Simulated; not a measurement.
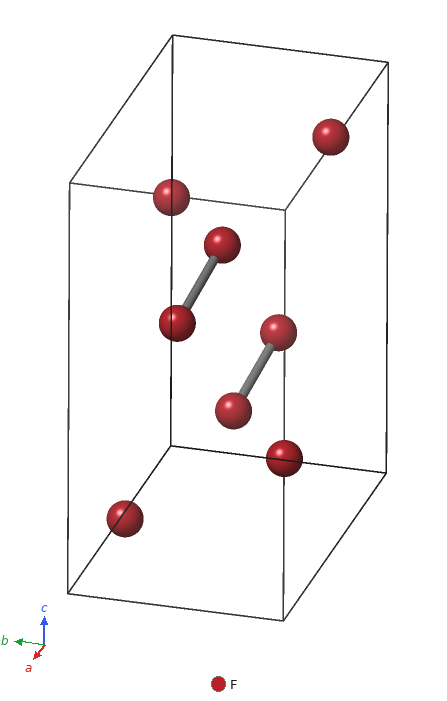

Figure: ball-and-stick view from a general direction. Thin lines show the conventional unit cell, with boundary atoms drawn in all their periodic places.

The box has a = 4.91 Å, b = 3.05 Å, c = 6.12 Å, α = 90.00°, β = 90.84°, γ = 90.00°.

Q: Determine the atoms per cell.

A: 8 (fluorine), counting shared atoms by their share.

Q: Which space group does it belong to?

A: C2/c (No. 15), with F on 8f.

Q: Give the coordination environment of F.

A: Each F has one F at about 1.4 Å.

Starting structure: a measured structure from the Crystallography Open Database. Earlier steps of the study may have refined or changed the cell and positions. The program was used for an electronic-structure calculation on it.
